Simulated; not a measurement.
## CaHI: one change and its effect

System: CaHI (P4/nmm, 6 atoms in the cell).
Method of the first run: DFT, r2SCAN, plane waves, PAW, no spin polarisation.

The structure derives from an entry of the Crystallography Open Database. The geometry comes from this level: r2scan-rvv10. Text and figures count atoms from 1; the logs count them from 0 in places.

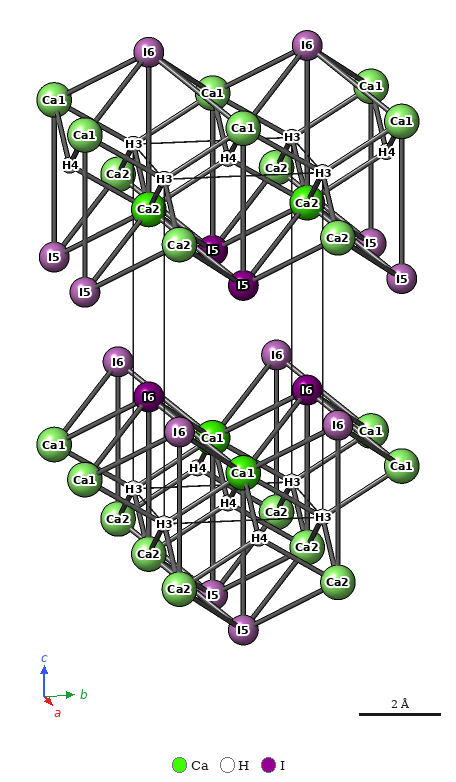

The input geometry (ball-and-stick view of the cell of the calculation, seen slightly off an axis; neighbours outside the cell are drawn fainter; atoms are numbered from 1 in the order of the input). An atom can appear more than once, as a periodic image.

## The input, the first run
```yaml
crystal:
  lattice:
    - [4.0023521034, 0.0, 0.0]
    - [0.0, 4.0023521034, 0.0]
    - [0.0, 0.0, 8.7644648852]
  atoms:
    - { symbol: Ca, position: [0.0, 0.5, 0.1383634111] }
    - { symbol: Ca, position: [0.5, 0.0, 0.8616365889] }
    - { symbol: H, position: [0.0, 0.0, 0.0] }
    - { symbol: H, position: [0.5, 0.5, 0.0] }
    - { symbol: I, position: [0.0, 0.5, 0.682292891] }
    - { symbol: I, position: [0.5, 0.0, 0.317707109] }
kpoints:
  mp_grid: { grid: [4, 4, 2] }
hamiltonian:
  xc: r2scan
scf:
  occupations: { method: fixed }
  n_extra_bands: 5
output:
  forces: true
  stress: true
  eigenvalues: true
```

Launched with:
```bash
dft run input.yaml --threads 4 --pin off --max-ram 4608MiB --backend cpu --events-out ev --progress --plain --runs-dir out
```

Hardware: 4 threads of Arm Neoverse V1, 112 GiB of memory available, shared host.

## Output, shortened to warnings, some set-up lines, iterations and results (the first run)
```
Basis set: ecut = 500 eV, 3567 PW (Γ), exchange–correlation on 120×120×256 points (64 copies of the dense FFT grid, shifted against one another)
Symmetry: 16 space group operations
k-points: 12 of 32
Initial density: superposition of atomic densities (neutral atoms: chi_scale 0, normalization atom), corrected by the library's trained network
[...]
SCF iter   1: F=—  HF=-18738.896251 eV  |F-HF|=—  |Δ(HF+E_count)|=         —  Δρ=4.57e-3  dr2=3.70e-2  dr2_τ=9.29e-3  ethr=1.77e-3  ⟨swp⟩=6.2  Hψ=1630  notcnv=0  defer=32
SCF iter   2: F=—  HF=-18738.992543 eV  |F-HF|=—  |Δ(HF+E_count)|=   9.63e-2  Δρ=2.45e-3  dr2=1.13e-2  dr2_τ=1.97e-4  ethr=6.60e-5  ⟨swp⟩=4.1  Hψ=777  notcnv=0  defer=35
SCF iter   3: F=—  HF=-18738.990930 eV  |F-HF|=—  |Δ(HF+E_count)|=   1.61e-3  Δρ=4.96e-4  dr2=1.78e-4  dr2_τ=4.75e-5  ethr=2.01e-5  ⟨swp⟩=4.1  Hψ=650  notcnv=0  defer=36
SCF iter   4: F=—  HF=-18738.991071 eV  |F-HF|=—  |Δ(HF+E_count)|=   1.41e-4  Δρ=1.60e-4  dr2=2.74e-5  dr2_τ=1.77e-6  ethr=3.19e-7  ⟨swp⟩=2.5  Hψ=659  notcnv=0  defer=35
SCF iter   5: F=—  HF=-18738.991086 eV  |F-HF|=—  |Δ(HF+E_count)|=   1.49e-5  Δρ=2.83e-5  dr2=1.36e-6  dr2_τ=6.20e-8  ethr=4.89e-8  ⟨swp⟩=2.0  Hψ=582  notcnv=0  defer=35
SCF iter   6: F=-18738.991086 eV  HF=-18738.991086 eV  |F-HF|=8.08e-8  |Δ(HF+E_count)|=   1.59e-7  Δρ=8.36e-6  dr2=7.34e-8  dr2_τ=4.93e-9  ethr=1.79e-10  ⟨swp⟩=16.0  Hψ=3014  …
SCF 1 converged in 6 iterations: F = -18738.991086 eV  dr2 = 7.34e-8
SCF converged after 6 iterations
Free energy (F): -18738.991086 eV
Harris-Foulkes:  -18738.991086 eV  (|F-HF|=8.08e-8)
Internal energy: -18738.991086 eV  (E = F + TS)
E sigma→0 (E₀):  -18738.991086 eV
Fermi energy:    5.456091 eV
--- Per-component energies (eV) ---
  E_band       = -1082.059694
  E_kinetic    = 961.820953
  E_local      = -5384.055742  (includes V_loc(G=0)·N_el)
  E_nonlocal   = -51.725393
  E_hartree    = 2513.329377
  E_xc         = -535.540553
  E_vxc        = -694.413182  (∫ρ·V_xc dr)
  E_paw        = -11406.949953  (= ΣΔE_a)
  E_vpaw       = -980.709931  (= ΣTr[D̂ρ^β])
  E_aug_tail   = -0.000931  (compensation charges beyond the density's cutoff)
  E_vtau       = 40.361928  (kinetic-family band-sum trace: ∫τ·v_τ [+ j·A + Jᵃ·Aᵃ] dr)
  E_ewald      = -4835.573620
  E_core_change = -0.295225  (= ΣΔE_core)
  E_smearing   = -0.000000  (= −TS)
  E_closure    = -0.000000  (closes the sum)
  Σ components = -18738.991086   (vs F -18738.991086, Δ=0.00e0)
--- Forces (eV/Å), atoms counted from 1 ---
  atom   1  Ca     0.00000000     0.00000000    -0.00976088
  atom   2  Ca     0.00000000     0.00000000     0.00976088
  atom   3  H      0.00000000     0.00000000    -0.00000000
  atom   4  H      0.00000000     0.00000000    -0.00000000
  atom   5  I      0.00000000     0.00000000     0.02417811
  atom   6  I      0.00000000     0.00000000    -0.02417811
  max |Σ_I F_I| component: 6.94e-18 eV/Å
--- Stress (GPa, compression-positive) ---
        0.797071       0.000000       0.000000
        0.000000       0.797071       0.000000
        0.000000       0.000000       0.704792
  P = ⅓ Tr σ = 0.7663 GPa (7.663 kbar)
```

The second run used a changed input.

## The two runs side by side

| quantity | the first run | the second run |
| --- | --- | --- |
| outcome | converged | converged |
| free energy per atom (eV) | −3123.1652 | −3123.2814 |
| gap on the mesh (eV) | 3.66 | 3.66 |
| pressure (GPa) | 0.77 | −0.05 |
| largest force (eV/Å) | 0.024 | 0.029 |
| SCF iterations | 6 | 6 |
| irreducible k-points | 12 | 12 |
| plane waves at Γ | 3567 | 3567 |
| wall time (shared host) | 2.8 s | 2.9 s |

Which change of the input explains these differences?

The change (lines with − go, lines with + come):
```diff
+  dispersion: d3bj
```

The total energies belong to different models, so their difference says nothing on which is more stable or more accurate. The pressure goes from 0.77 to −0.05 GPa. The dispersion correction adds attraction between all atoms, which pulls the cell inwards and lowers the pressure. The number of SCF iterations is the same.

## Output, shortened to warnings, some set-up lines, iterations and results (the second run)
```
Warning: the engine holds no damping parameters fitted to this dispersion correction and functional, so the run takes those fitted to r2scan beside the three-body term, which d3bj leaves out (hamiltonian.dispersion, under Limitations)
Basis set: ecut = 500 eV, 3567 PW (Γ), exchange–correlation on 120×120×256 points (64 copies of the dense FFT grid, shifted against one another)
Symmetry: 16 space group operations
k-points: 12 of 32
Initial density: superposition of atomic densities (neutral atoms: chi_scale 0, normalization atom), corrected by the library's trained network
[...]
SCF iter   1: F=—  HF=-18739.593468 eV  |F-HF|=—  |Δ(HF+E_count)|=         —  Δρ=4.57e-3  dr2=3.70e-2  dr2_τ=9.29e-3  ethr=1.77e-3  ⟨swp⟩=6.2  Hψ=1630  notcnv=0  defer=32
SCF iter   2: F=—  HF=-18739.689760 eV  |F-HF|=—  |Δ(HF+E_count)|=   9.63e-2  Δρ=2.45e-3  dr2=1.13e-2  dr2_τ=1.97e-4  ethr=6.60e-5  ⟨swp⟩=4.1  Hψ=777  notcnv=0  defer=35
SCF iter   3: F=—  HF=-18739.688147 eV  |F-HF|=—  |Δ(HF+E_count)|=   1.61e-3  Δρ=4.96e-4  dr2=1.78e-4  dr2_τ=4.75e-5  ethr=2.01e-5  ⟨swp⟩=4.1  Hψ=650  notcnv=0  defer=36
SCF iter   4: F=—  HF=-18739.688288 eV  |F-HF|=—  |Δ(HF+E_count)|=   1.41e-4  Δρ=1.60e-4  dr2=2.74e-5  dr2_τ=1.77e-6  ethr=3.19e-7  ⟨swp⟩=2.5  Hψ=659  notcnv=0  defer=35
SCF iter   5: F=—  HF=-18739.688303 eV  |F-HF|=—  |Δ(HF+E_count)|=   1.49e-5  Δρ=2.83e-5  dr2=1.36e-6  dr2_τ=6.20e-8  ethr=4.89e-8  ⟨swp⟩=2.0  Hψ=582  notcnv=0  defer=35
SCF iter   6: F=-18739.688303 eV  HF=-18739.688303 eV  |F-HF|=8.08e-8  |Δ(HF+E_count)|=   1.59e-7  Δρ=8.36e-6  dr2=7.34e-8  dr2_τ=4.93e-9  ethr=1.79e-10  ⟨swp⟩=16.0  Hψ=3014  …
SCF 1 converged in 6 iterations: F = -18739.688303 eV  dr2 = 7.34e-8
SCF converged after 6 iterations
Free energy (F): -18739.688303 eV
Harris-Foulkes:  -18739.688303 eV  (|F-HF|=8.08e-8)
Internal energy: -18739.688303 eV  (E = F + TS)
E sigma→0 (E₀):  -18739.688303 eV
Fermi energy:    5.456091 eV
--- Per-component energies (eV) ---
  E_band       = -1082.059694
  E_kinetic    = 961.820953
  E_local      = -5384.055742  (includes V_loc(G=0)·N_el)
  E_nonlocal   = -51.725393
  E_hartree    = 2513.329377
  E_xc         = -535.540553
  E_vxc        = -694.413182  (∫ρ·V_xc dr)
  E_paw        = -11406.949953  (= ΣΔE_a)
  E_vpaw       = -980.709931  (= ΣTr[D̂ρ^β])
  E_aug_tail   = -0.000931  (compensation charges beyond the density's cutoff)
  E_vtau       = 40.361928  (kinetic-family band-sum trace: ∫τ·v_τ [+ j·A + Jᵃ·Aᵃ] dr)
  E_ewald      = -4835.573620
  E_disp       = -0.697217  (pairwise vdW)
  E_core_change = -0.295225  (= ΣΔE_core)
  E_smearing   = -0.000000  (= −TS)
  E_closure    = -0.000000  (closes the sum)
  Σ components = -18739.688303   (vs F -18739.688303, Δ=0.00e0)
--- Forces (eV/Å), atoms counted from 1 ---
  atom   1  Ca     0.00000000     0.00000000    -0.00971514
  atom   2  Ca    -0.00000000     0.00000000     0.00971514
  atom   3  H      0.00000000     0.00000000     0.00000000
  atom   4  H      0.00000000     0.00000000    -0.00000000
  atom   5  I      0.00000000     0.00000000     0.02900317
  atom   6  I      0.00000000     0.00000000    -0.02900317
  max |Σ_I F_I| component: 0.00e0 eV/Å
--- Stress (GPa, compression-positive) ---
       -0.030439       0.000000       0.000000
        0.000000      -0.030439       0.000000
        0.000000       0.000000      -0.103033
  P = ⅓ Tr σ = -0.0546 GPa (-0.546 kbar)
```

For the second run: Warnings: the dispersion correction has no parameters fitted for this combination and takes those fitted for r2SCAN with other terms.
